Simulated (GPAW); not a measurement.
# Cost against accuracy in the optics of GaN

Settings are changed, step by step, from a base run on GaN.

Method: DFT, RPBE, plane-wave PAW (GPAW data sets), scalar-relativistic, RPA, optical limit, in GPAW 26.7.0.

## Step 1: Starting point

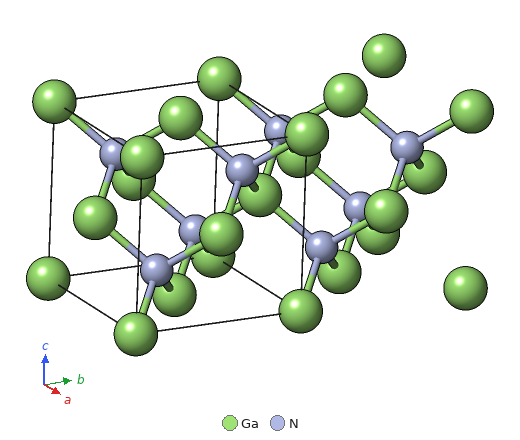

The starting structure, seen slightly off an axis (gallium green, nitrogen light blue). 1×2×1 cells are drawn. This picture shows the conventional cell, with its axes. Bonds to atoms that aren't drawn are left out. Some periodic images of atoms are drawn too.

## Step 2: Ground state

The self-consistent density comes first; it also tells whether there is a gap, which decides the occupations and the need for a Drude term.

This step: DFT, RPBE, plane-wave PAW (GPAW data sets), scalar-relativistic, ground state (GPAW 26.7.0).

Input file gs.py:

```python
from ase import Atoms
from ase.dft.bandgap import bandgap
from gpaw import GPAW, PW, FermiDirac

atoms = Atoms(['Ga', 'N'],
              cell=[[0.000000000000, 2.253500607500, 2.253500607500],
                    [2.253500607500, 0.000000000000, 2.253500607500],
                    [2.253500607500, 2.253500607500, 0.000000000000]],
              scaled_positions=[[0.000000000000, 0.000000000000, 0.000000000000],
                                [0.250000000000, 0.250000000000, 0.250000000000]],
              pbc=[True, True, True])
atoms.calc = GPAW(mode=PW(400), xc='RPBE', kpts={'size': (9, 9, 9), 'gamma': True},
                  occupations=FermiDirac(0.05), maxiter=150, txt='gs.txt')
print('energy (eV)', atoms.get_potential_energy())
print('Fermi level (eV)', atoms.calc.get_fermi_level())
print('valence electrons', atoms.calc.get_number_of_electrons())
print('gap (eV)', bandgap(atoms.calc, output=None)[0])
print('direct gap (eV)', bandgap(atoms.calc, direct=True, output=None)[0])
atoms.calc.write('gs.gpw')
```

Started as:

```console
OMP_NUM_THREADS=1 python gs.py
```

Numbers of over 12 decimals in the logs are rounded to 6 here.

What it wrote:

```text
__  _  _
 | _ |_)|_||  |
 |__||  | ||/\| - 26.7.0

Versions:
  Python: 3.12.14
  ASE:    3.29.0
  Numpy:  2.5.5
  Scipy:  1.18.1
  Libxc:  7.0.0

Input parameters:
  mode=PW(ecut=400.0),
  kpts=MonkhorstPack(size=(9, 9, 9), gamma=True),
  maxiter=150,
  occupations=Occupations(name='fermi-dirac', width=0.05, fixmagmom=False),
  xc=XC(name='RPBE')

Diagonalizing LCAO Hamiltonian
Converting LCAO to pw mode

           N
[...]
|          1 |         6.688 |     2.000 |
|          2 |         6.690 |     2.000 |
[...]
|          6 |        17.033 |     0.000 |
|          7 |        17.033 |     0.000 |

Gap: 1.502 eV
Transition (v -> c):
  (s=0, k=0, n=3, [0.00, 0.00, 0.00]) -> (s=0, k=0, n=4, [0.00, 0.00, 0.00])
No difference between direct/indirect transitions

--- standard output ---
energy (eV) -9.405903
Fermi level (eV) 7.479323
valence electrons 8.0
gap (eV) 1.502041
direct gap (eV) 1.502041
[key lines of the parts left out:]
Converged in 8 steps
Free energy:      -9.405903
dipole moment: (-12.577568, -12.577568, -12.577568)  # |e|*Ang
```

Run time: 3.1 s. Hardware: 1 thread of Intel Xeon Platinum 8375C at 2.90GHz (Ice Lake), shared host; peak memory 0.12 GiB.

Read-outs, printed or worked out from the files:

- energy: -9.406 eV
- Fermi energy: 7.479 eV
- gap on the k-mesh: 1.502 eV
- direct gap on the mesh: 1.502 eV
- electrons: 8

There is a gap, 1.50 eV on this mesh (points off the mesh can give less), so no carriers' term is needed.

## Step 3: Bands for the response

At the fixed density, many empty bands are solved on the mesh of the response, since the spectrum sums over them.

This step: DFT, RPBE, plane-wave PAW (GPAW data sets), scalar-relativistic, bands at fixed density (GPAW 26.7.0).

Input file nscf.py:

```python
from ase.dft.bandgap import bandgap
from gpaw import GPAW, FermiDirac

calc = GPAW('gs.gpw').fixed_density(kpts={'size': (16, 16, 16), 'gamma': True}, nbands=24, convergence={'bands': 18},
                                    occupations=FermiDirac(0.001), txt='nscf.txt')
print('gap (eV)', bandgap(calc, output=None)[0])
print('direct gap (eV)', bandgap(calc, direct=True, output=None)[0])
print('top band over the Fermi level (eV)', min(calc.get_eigenvalues(kpt=k)[17] for k in range(len(calc.get_ibz_k_points()))) - calc.get_fermi_level())
calc.write('full.gpw', mode='all')
```

Started as:

```console
OMP_NUM_THREADS=1 python nscf.py
```

What it wrote:

```text
Diagonalizing LCAO Hamiltonian
Converting LCAO to pw mode
convergence criteria:
- Maximum integral of absolute [eigenst]ate change: 4e-08 eV^2 / valence electron
maximum number of iterations: 150

SCF iterations
|iter     |      energy | eigst |  dens |
|iter:   1||             | +3.00 |       |
|iter:   2||             | +1.01 |       |
|iter:   3||             | -1.71 |       |
|iter:   4||             | -3.69 |       |
|iter:   5||             | -6.06 |       |
|iter:   6||             | -7.25 |       |
|iter:   7||             | -8.21c|       |
SCF steps: 7
  __  _  _
 | _ |_)|_||  |
 |__||  | ||/\| - 26.7.0

Versions:
  Python: 3.12.14
  ASE:    3.29.0
  Numpy:  2.5.5
  Scipy:  1.18.1
  Libxc:  7.0.0

Input parameters:
  mode=PW(ecut=400.0),
  convergence={'bands': 18},
  gpts=array([15, 15, 15]),
  kpts=MonkhorstPack(size=(16, 16, 16), gamma=True),
  maxiter=150,
  nbands=24,
  occupations=Occupations(name='fermi-dirac', width=0.001, fixmagmom=False),
  parallel={},
  xc=XC(name='RPBE')

--- standard output ---
gap (eV) 1.502041
direct gap (eV) 1.502041
top band over the Fermi level (eV) 28.146219
```

Run time: 13 s. Hardware: 1 thread; peak memory 0.16 GiB.

## Step 4: Dielectric function, RPA

Transitions between filled and empty bands, summed over the zone, give the optical response, so mesh, band count and broadening shape it.

The induced potential is part of this response.

This step: DFT, RPBE, plane-wave PAW (GPAW data sets), scalar-relativistic, RPA, optical limit (GPAW 26.7.0).

Input file df.py:

```python
from gpaw.response.df import DielectricFunction

df = DielectricFunction('full.gpw', frequencies={'type': 'nonlinear', 'domega0': 0.03, 'omega2': 8},
                        ecut=50,
                        eta=0.1,
                        nbands=18,
                        txt='df.txt')
for direction in ['x']:
    df.get_dielectric_function(xc='RPA', direction=direction, filename=f'df_{direction}.csv')
```

Started as:

```console
OMP_NUM_THREADS=1 python df.py
```

What it wrote:

```text
Using integrator: PointIntegrator
NonLinearFrequencyDescriptor(from 0.000 to 49.462 eV, 464 points)
Nonperiodic BCs:  [False False False]
Using integrator: PointIntegrator
NonLinearFrequencyDescriptor(from 0.000 to 49.462 eV, 464 points)
Nonperiodic BCs:  [False False False]

Calculating chi0 body with:
    Ground state adapter containing:
    Number of spins: 1
    Number of kpoints: 4096
    Number of irreducible kpoints: 145
    Number of completely occupied states: 4
    Number of partially occupied states: 4

    Linear response parametrization:
    q_c: [0.0, 0.0, 0.0]
[...]
Calculating chi0 optical extensions with:
    Ground state adapter containing:
    Number of spins: 1
    Number of kpoints: 4096
    Number of irreducible kpoints: 145
    Number of completely occupied states: 4
    Number of partially occupied states: 4

    Linear response parametrization:
    Number of frequency points: 464
    Planewave cutoff: 50.0
    Number of bands: 18
    Number of planewaves: 15
    Broadening (eta): 0.1
Integrating chi0 head and wings.

Symmetries of q_c:
    Direct symmetries (Uq -> q): 24
    Indirect symmetries (TUq -> q): 24
In total 48 allowed symmetries.

145 groups of equivalent kpoints. 96.4599609375% reduction.

Integral kind: spectral function wings
```

Run time: 3.4 s. Hardware: 1 thread; peak memory 0.2 GiB.

This step gave:

* electronic dielectric constant ε∞, mean over x, y and z (by symmetry where fewer were run): 6.091
* main peak of Im epsilon, first axis: 7.326 eV

The Im ε, E ∥ x has structure finer than the step of the table below, so its rows give means over 0.5 eV, whole bins alone (the curve runs from 0 to 15.0 eV). Peaks (eV: height): 3.02: 2.91, 3.81: 3.00, 5.87: 6.49, 6.49: 8.34, 7.32: 8.46, 9.22: 5.87, 11.79: 5.80.

Values under the direct gap are tails of Lorentzian lines. Im ε, E ∥ x against photon energy; means over each step:

| photon energy (eV) | Im ε, E ∥ x |
| --- | --- |
| 0.5 | 0.0290 |
| 1.0 | 0.0957 |
| 1.5 | 0.549 |
| 2.0 | 1.34 |
| 2.5 | 1.43 |
| 3.0 | 2.18 |
| 3.5 | 1.85 |
| 4.0 | 2.52 |
| 4.5 | 2.72 |
| 5.0 | 3.54 |
| 5.5 | 4.66 |
| 6.0 | 5.95 |
| 6.5 | 7.52 |
| 7.0 | 7.38 |
| 7.5 | 7.46 |
| 8.0 | 4.98 |
| 8.5 | 3.18 |
| 9.0 | 4.49 |
| 9.5 | 5.44 |
| 10.0 | 5.03 |
| 10.5 | 4.14 |
| 11.0 | 4.01 |
| 11.5 | 4.91 |
| 12.0 | 5.25 |
| 12.5 | 4.15 |
| 13.0 | 3.11 |
| 13.5 | 2.43 |
| 14.0 | 2.04 |
| 14.5 | 1.54 |

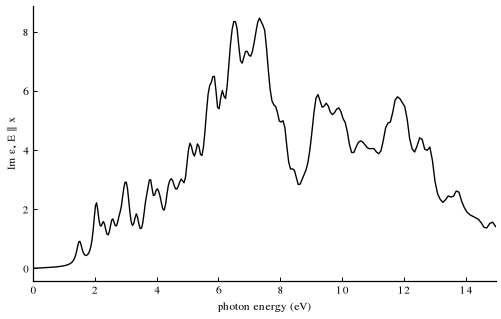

Im ε, E ∥ x, plotted against photon energy.

## Step 5: Scissors of 2 eV

A scissors shift moves all empty bands up rigidly, as a cheap stand-in for the quasiparticle correction.

Changes to df.py since step 4:

```diff
@@ -6,2 +6,3 @@
                         nbands=18,
+                        eshift=2,
                         txt='df.txt')
```

Started as:

```console
OMP_NUM_THREADS=1 python df.py
```

What it wrote:

```text
Using integrator: PointIntegrator
NonLinearFrequencyDescriptor(from 0.000 to 49.462 eV, 464 points)
Nonperiodic BCs:  [False False False]
Using integrator: PointIntegrator
NonLinearFrequencyDescriptor(from 0.000 to 49.462 eV, 464 points)
Nonperiodic BCs:  [False False False]

Calculating chi0 body with:
    Ground state adapter containing:
    Number of spins: 1
    Number of kpoints: 4096
    Number of irreducible kpoints: 145
    Number of completely occupied states: 4
    Number of partially occupied states: 4

    Linear response parametrization:
    q_c: [0.0, 0.0, 0.0]
[...]
Calculating chi0 optical extensions with:
    Ground state adapter containing:
    Number of spins: 1
    Number of kpoints: 4096
    Number of irreducible kpoints: 145
    Number of completely occupied states: 4
    Number of partially occupied states: 4

    Linear response parametrization:
    Number of frequency points: 464
    Planewave cutoff: 50.0
    Number of bands: 18
    Number of planewaves: 15
    Broadening (eta): 0.1
Integrating chi0 head and wings.

Symmetries of q_c:
    Direct symmetries (Uq -> q): 24
    Indirect symmetries (TUq -> q): 24
In total 48 allowed symmetries.

145 groups of equivalent kpoints. 96.4599609375% reduction.

Integral kind: spectral function wings
```

Elapsed: 3.4 s, on 1 thread; peak memory 0.2 GiB.

This step gave:

```
electronic dielectric constant ε∞, mean over x, y and z (by symmetry where fewer were run) : 4.822
main peak of Im epsilon, first axis                                                        : 9.331 eV
```

The Im ε has structure finer than the step of the table below, so its rows give means over 1 eV, whole bins alone (the curve runs from 0 to 15.0 eV). Peaks (eV: height): base run 3.0: 2.91, 3.8: 3.00, 5.9: 6.49, 6.5: 8.34, 7.3: 8.46, 9.2: 5.87, 11.8: 5.80; scissors of 2 eV 4.1: 2.15, 5.0: 2.90, 7.8: 6.49, 8.5: 8.33, 9.3: 8.44, 11.2: 5.87, 13.8: 5.83.

The runs together. Table of Im ε by photon energy; means over each step:

| photon energy (eV) | base run | scissors of 2 eV |
| --- | --- | --- |
| 1 | 0.180 | 0.0135 |
| 2 | 1.15 | 0.0345 |
| 3 | 1.87 | 0.199 |
| 4 | 2.45 | 1.16 |
| 5 | 3.47 | 1.88 |
| 6 | 6.12 | 2.45 |
| 7 | 7.70 | 3.47 |
| 8 | 5.00 | 6.13 |
| 9 | 4.37 | 7.70 |
| 10 | 4.85 | 5.01 |
| 11 | 4.20 | 4.39 |
| 12 | 4.97 | 4.87 |
| 13 | 3.19 | 4.22 |
| 14 | 2.06 | 5.01 |

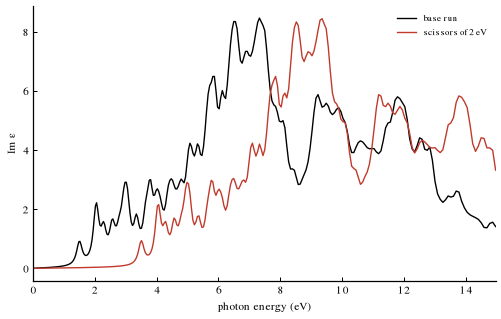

Im ε, plotted against photon energy.

ε∞ goes from 6.09 to 4.82 and the main peak goes from 7.33 to 9.33 eV, at about the same cost with the bands' step included (this step alone took 3.4 s, against 3.4 s).

## Step 6: Bootstrap kernel with scissors of 2 eV

A long-range kernel whose strength is iterated with ε.

This step: DFT, RPBE, plane-wave PAW (GPAW data sets), scalar-relativistic, linear-response TDDFT with the bootstrap kernel, optical limit (GPAW 26.7.0).

Changes to df.py since step 5:

```diff
@@ -9,2 +9,2 @@
 for direction in ['x']:
-    df.get_dielectric_function(xc='RPA', direction=direction, filename=f'df_{direction}.csv')
+    df.get_dielectric_function(xc='Bootstrap', direction=direction, filename=f'df_{direction}.csv')
```

Started as:

```console
OMP_NUM_THREADS=1 python df.py
```

What it wrote:

```text
Using integrator: PointIntegrator
NonLinearFrequencyDescriptor(from 0.000 to 49.462 eV, 464 points)
Nonperiodic BCs:  [False False False]
Using integrator: PointIntegrator
NonLinearFrequencyDescriptor(from 0.000 to 49.462 eV, 464 points)
Nonperiodic BCs:  [False False False]

Calculating chi0 body with:
    Ground state adapter containing:
    Number of spins: 1
    Number of kpoints: 4096
    Number of irreducible kpoints: 145
    Number of completely occupied states: 4
    Number of partially occupied states: 4

    Linear response parametrization:
    q_c: [0.0, 0.0, 0.0]
[...]
Calculating chi0 optical extensions with:
    Ground state adapter containing:
    Number of spins: 1
    Number of kpoints: 4096
    Number of irreducible kpoints: 145
    Number of completely occupied states: 4
    Number of partially occupied states: 4

    Linear response parametrization:
    Number of frequency points: 464
    Planewave cutoff: 50.0
    Number of bands: 18
    Number of planewaves: 15
    Broadening (eta): 0.1
Integrating chi0 head and wings.

Symmetries of q_c:
    Direct symmetries (Uq -> q): 24
    Indirect symmetries (TUq -> q): 24
In total 48 allowed symmetries.

145 groups of equivalent kpoints. 96.4599609375% reduction.

Integral kind: spectral function wings
```

It took 3.4 s on 1 thread; peak memory 0.2 GiB.

This step gave:

```
electronic dielectric constant ε∞, mean over x, y and z (by symmetry where fewer were run) : 5.621
main peak of Im epsilon, first axis                                                        : 8.399 eV
```

The Im ε has structure finer than the step of the table below, so its rows give means over 1 eV, whole bins alone (the curve runs from 0 to 15.0 eV). Peaks (eV: height): base run 3.0: 2.91, 3.8: 3.00, 5.9: 6.49, 6.5: 8.34, 7.3: 8.46, 9.2: 5.87, 11.8: 5.80; bootstrap kernel with scissors of 2 eV 4.0: 3.70, 5.0: 4.67, 5.8: 4.97, 7.7: 10.0, 8.4: 10.8, 11.2: 6.22, 13.7: 5.07.

The runs together. Table of Im ε by photon energy; means over each step:

| photon energy (eV) | base run | bootstrap kernel with scissors of 2 eV |
| --- | --- | --- |
| 1 | 0.180 | 0.0198 |
| 2 | 1.15 | 0.0521 |
| 3 | 1.87 | 0.331 |
| 4 | 2.45 | 1.95 |
| 5 | 3.47 | 3.06 |
| 6 | 6.12 | 4.08 |
| 7 | 7.70 | 5.95 |
| 8 | 5.00 | 9.22 |
| 9 | 4.37 | 8.13 |
| 10 | 4.85 | 4.33 |
| 11 | 4.20 | 4.66 |
| 12 | 4.97 | 4.43 |
| 13 | 3.19 | 3.94 |
| 14 | 2.06 | 4.11 |

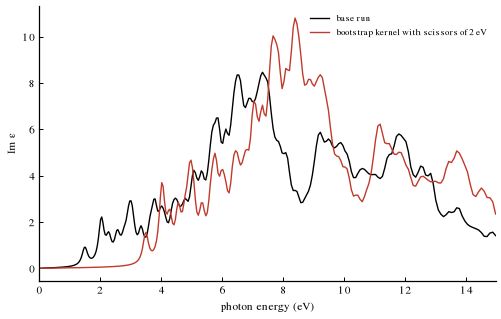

Im ε, plotted against photon energy.

ε∞ goes from 6.09 to 5.62 and the main peak, at 7.33 eV before, now lies at 8.40 eV (another peak of like height takes the lead), at about the same cost with the bands' step included (this step alone took 3.4 s, against 3.4 s). Kernel and scissors change together here, so their effects are mixed.

## Step 7: Local-field cutoff, 130 eV

Local fields come from the short-wavelength part of the response; the cutoff sets how many plane waves describe it.

This step: DFT, RPBE, plane-wave PAW (GPAW data sets), scalar-relativistic, RPA, optical limit (GPAW 26.7.0).

Input file df.py:

```python
from gpaw.response.df import DielectricFunction

df = DielectricFunction('full.gpw', frequencies={'type': 'nonlinear', 'domega0': 0.03, 'omega2': 8},
                        ecut=130,
                        eta=0.1,
                        nbands=18,
                        txt='df.txt')
for direction in ['x']:
    df.get_dielectric_function(xc='RPA', direction=direction, filename=f'df_{direction}.csv')
```

Started as:

```console
OMP_NUM_THREADS=1 python df.py
```

What it wrote:

```text
Using integrator: PointIntegrator
NonLinearFrequencyDescriptor(from 0.000 to 49.462 eV, 464 points)
Nonperiodic BCs:  [False False False]
Using integrator: PointIntegrator
NonLinearFrequencyDescriptor(from 0.000 to 49.462 eV, 464 points)
Nonperiodic BCs:  [False False False]

Calculating chi0 body with:
    Ground state adapter containing:
    Number of spins: 1
    Number of kpoints: 4096
    Number of irreducible kpoints: 145
    Number of completely occupied states: 4
    Number of partially occupied states: 4

    Linear response parametrization:
    q_c: [0.0, 0.0, 0.0]
[...]
Calculating chi0 optical extensions with:
    Ground state adapter containing:
    Number of spins: 1
    Number of kpoints: 4096
    Number of irreducible kpoints: 145
    Number of completely occupied states: 4
    Number of partially occupied states: 4

    Linear response parametrization:
    Number of frequency points: 464
    Planewave cutoff: 130.0
    Number of bands: 18
    Number of planewaves: 65
    Broadening (eta): 0.1
Integrating chi0 head and wings.

Symmetries of q_c:
    Direct symmetries (Uq -> q): 24
    Indirect symmetries (TUq -> q): 24
In total 48 allowed symmetries.

145 groups of equivalent kpoints. 96.4599609375% reduction.

Integral kind: spectral function wings
```

Wall time 4.1 s (1 thread); peak memory 0.28 GiB.

Read-outs, printed or worked out from the files:

- electronic dielectric constant ε∞, mean over x, y and z (by symmetry where fewer were run): 5.867
- main peak of Im epsilon, first axis: 7.468 eV

[end of part 1 of 2]

[Machine, clock and banner lines and Python warnings are left out of the logs.]

[Logs are printed without paths, hosts, clocks, repeated set-up lines and the standing remarks that a program may print on its own settings, such as how far it seeks lower states.]

[Hosts, paths, dates, database ids (printed as entryN), source tags and the programs' standing remarks are cut or masked in the printed files.]
